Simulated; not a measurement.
# Magnetic state of CsEuCl3 from several starts, part 2 of 2

A self-consistent run ends on one state, which hangs on the start. Several orders of CsEuCl3 are therefore started and their energies compared.

Plane-wave spin-polarised DFT; first run at PBE with U = 6 eV on Eu f; each input names its own settings.

So far, largest site moment (μB): step 2 (run 1 (ferro +)) 6.85; step 3 (run 2 (antiferro q=(1/2,1/2,1/2) +−)) 6.86.

### 4. Run 3 (antiferro q=(0,0,1/2) +−)

Level of this step: PBE with U = 6 eV on Eu f; plane-wave spin-polarised DFT, collinear, default PAW files, self-consistent single point.

A self-consistent run from these starting moments shows which magnetic state they lead to.

This order needs a doubled cell of 10 atoms.

This run holds the same structure in another cell (a 11.266 → 5.633 Å, b 7.966 → 5.633 Å, c 7.966 → 11.266 Å, α 60.0 → 90.0°, β 45.0 → 90.0°, γ 45.0 → 90.0°).

The input, input.yaml:

```yaml
crystal:
  lattice:
    - [5.6331400167, 0.0, 0.0]
    - [0.0, 5.6331400167, 0.0]
    - [0.0, 0.0, 11.2662800334]
  atoms:
    - { symbol: Cs, position: [0.0, 0.0, 0.0] }
    - { symbol: Cs, position: [0.0, 0.0, 0.5] }
    - { symbol: Eu, position: [0.5, 0.5, 0.25], spin: 7.0 }
    - { symbol: Eu, position: [0.5, 0.5, 0.75], spin: -7.0 }
    - { symbol: Cl, position: [0.5, 0.5, 0.0] }
    - { symbol: Cl, position: [0.5, 0.5, 0.5] }
    - { symbol: Cl, position: [0.5, 0.0, 0.25] }
    - { symbol: Cl, position: [0.5, 0.0, 0.75] }
    - { symbol: Cl, position: [0.0, 0.5, 0.25] }
    - { symbol: Cl, position: [0.0, 0.5, 0.75] }
magnetization:
  spin_polarized: true
kpoints:
  mp_grid: { grid: [4, 4, 2] }
hamiltonian:
  xc: pbe
  hubbard:
    sites: [{ species: Eu, l: f, u_eff: 6.0 }]
    projectors: ortho-atomic
scf:
  occupations: { method: fermi_dirac, width: 0.1 }
  lower_state_search: "off"
checkpoint:
  write: ground.run
  compress: false
  write_wavefunctions: false
  write_every: 100000
```

Launch:

```
$ dft run input.yaml --threads 4 --pin off --max-ram 8192MiB --backend cpu --events-out ev --progress --plain --runs-dir out
```

Numbers of over 12 decimals in the logs are rounded to 6 here.

The program printed:

```text
[...]
Crystal: 10 atoms, lattice volume = 357.505 Å³
Basis set: ecut = 420 eV, 6945 PW (Γ)
Bands: 65, of which v1, the nominal top of the filled ones, is band 47 counted from 1 (46 counted from 0)
Symmetry: 16 space group operations
[...]
k-points: 12 of 32
[...]
Starting moments: Σ|m| = 14 μB on 2 of 10 sites
[...]
Free energy (F): -35373.637473 eV
[...]
Internal energy: -35373.637473 eV  (E = F + TS)
E sigma→0 (E₀):  -35373.637473 eV
Entropy (-TS):   -0.000000 eV (-0.000 meV/atom)
Fermi energy:    5.772689 eV
[...]
Occupation matrices written to <dir>
[key lines of the parts left out:]
SCF converged after 13 iterations
Magnetization: 0.0000 μB (47.0000 up, 47.0000 down)
```

Elapsed: 7 s, on 4 threads of Arm Neoverse V1, shared host; peak memory 1.2 GiB; 27 s of CPU time.

Site moment by atom:

| atom | site moment (μB) |
| --- | --- |
| Cs1 | 0.00 |
| Cs2 | 0.00 |
| Eu3 | 6.85 |
| Eu4 | -6.85 |
| Cl5 | 0.00 |
| Cl6 | 0.00 |
| Cl7 | -0.01 |
| Cl8 | 0.01 |
| Cl9 | -0.01 |
| Cl10 | 0.01 |

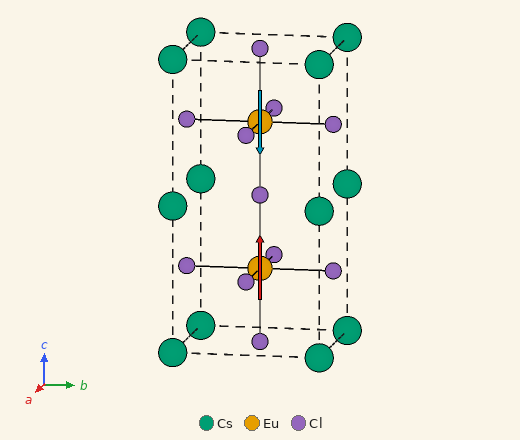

Site moment as arrows, the longest 6.85 μB. Up and down stand for the sign. Arrows give size and sign along the axis of quantisation, drawn up and down the page. The two directions have two colours. Some periodic images of atoms are drawn too.

The run ends antiferromagnetic, with moments up to 6.85 μB.

### 5. Start 4: antiferro q=(0,1/2,1/2) +−

This order needs a doubled cell of 10 atoms.

This run holds the same structure in another cell (b 5.633 → 11.266 Å, c 11.266 → 7.966 Å, α 90.0 → 45.0°).

input.yaml, the sections that differ from step 4:

```yaml
crystal:
  lattice:
    - [5.6331400167, 0.0, 0.0]
    - [0.0, 11.2662800334, 0.0]
    - [0.0, 5.6331400167, 5.6331400167]
  atoms:
    - { symbol: Cs, position: [0.0, 0.0, 0.0] }
    - { symbol: Cs, position: [0.0, 0.5, 0.0] }
    - { symbol: Eu, position: [0.5, 0.0, 0.5], spin: 7.0 }
    - { symbol: Eu, position: [0.5, 0.5, 0.5], spin: -7.0 }
    - { symbol: Cl, position: [0.5, 0.25, 0.0] }
    - { symbol: Cl, position: [0.5, 0.75, 0.0] }
    - { symbol: Cl, position: [0.5, 0.75, 0.5] }
    - { symbol: Cl, position: [0.5, 0.25, 0.5] }
    - { symbol: Cl, position: [0.0, 0.0, 0.5] }
    - { symbol: Cl, position: [0.0, 0.5, 0.5] }
kpoints:
  mp_grid: { grid: [4, 2, 4] }
# magnetization, hamiltonian, scf, checkpoint: as in step 4
```

The program printed:

```text
[...]
Crystal: 10 atoms, lattice volume = 357.505 Å³
Basis set: ecut = 420 eV, 6963 PW (Γ)
Bands: 65, of which v1, the nominal top of the filled ones, is band 47 counted from 1 (46 counted from 0)
Symmetry: 16 space group operations
[...]
k-points: 12 of 32
[...]
Starting moments: Σ|m| = 14 μB on 2 of 10 sites
[...]
Free energy (F): -35373.637506 eV
[...]
Internal energy: -35373.637506 eV  (E = F + TS)
E sigma→0 (E₀):  -35373.637506 eV
Entropy (-TS):   -0.000000 eV (-0.000 meV/atom)
Fermi energy:    5.769909 eV
[...]
Occupation matrices written to <dir>
[key lines of the parts left out:]
SCF converged after 15 iterations
Magnetization: 0.0000 μB (47.0000 up, 47.0000 down)
```

Run time: 9.8 s. Hardware: 4 threads; peak memory 1.2 GiB; 37 s of CPU time.

The run ends antiferromagnetic, with moments up to 6.86 μB.

### 6. Ranking

Lowest of the starts tried; no proof of the ground state. The states reached:

| typed order | final state | order kept | energy over the lowest (meV an atom) | energy (meV a magnetic atom) | largest moment (μB) | net moment (μB a cell) | atoms |
| --- | --- | --- | --- | --- | --- | --- | --- |
| ferro + | ferromagnetic | yes | 0 | 0 | 6.854 | 7 | 5 |
| antiferro q=(1/2,1/2,1/2) +- | antiferromagnetic | yes | 0.004 | 0.021 | 6.856 | 0 | 10 |
| antiferro q=(0,1/2,1/2) +- | antiferromagnetic | yes | 0.006 | 0.029 | 6.855 | 0 | 10 |
| antiferro q=(0,0,1/2) +- | antiferromagnetic | yes | 0.009 | 0.046 | 6.855 | 0 | 10 |

### 7. Summary of results

- lowest state found: ferromagnetic (typed ferro +)
- largest site moment in that state: 6.85 μB
- net moment a cell in that state: 7 μB
- next state: antiferromagnetic, 0.0212 meV a magnetic atom higher

In words: Of the runs that finished, the ferromagnetic state from the start «ferro +» lies lowest, with moments up to 6.85 μB, 0.021 meV a magnetic atom below the next, an antiferromagnetic state. The two lowest states lie so close that the mesh, the functional or spin–orbit coupling could swap them. The moments on Eu change by no more than 1 % between the orders, so they keep their size.

What this leaves open: Only 4 distinct end states were reached, which is no proof of the ground state: further patterns and wavevectors are not in the ranking. The cell is a computed entry of a database, at its computed volume; whether it is the phase that this substance takes at low temperature was not checked, so the results belong to this structure alone. The program's own search for lower states was off in the run that this rests on. The 4f shell is half filled, so it carries no orbital moment to first order.

[Logs and program files are shortened in this print: banners, set-up blocks, solver, clock and traceback lines can be left out without a mark of their own.]

[Logs are printed without paths, hosts, clocks, repeated set-up lines and the standing remarks that a program may print on its own settings, such as how far it seeks lower states.]

[Hosts, paths, dates, database ids (printed as entryN), source tags and the programs' standing remarks are cut or masked in the printed files.]

[Where a cell is said to come from a database of computed structures, the database is the Materials Project.]
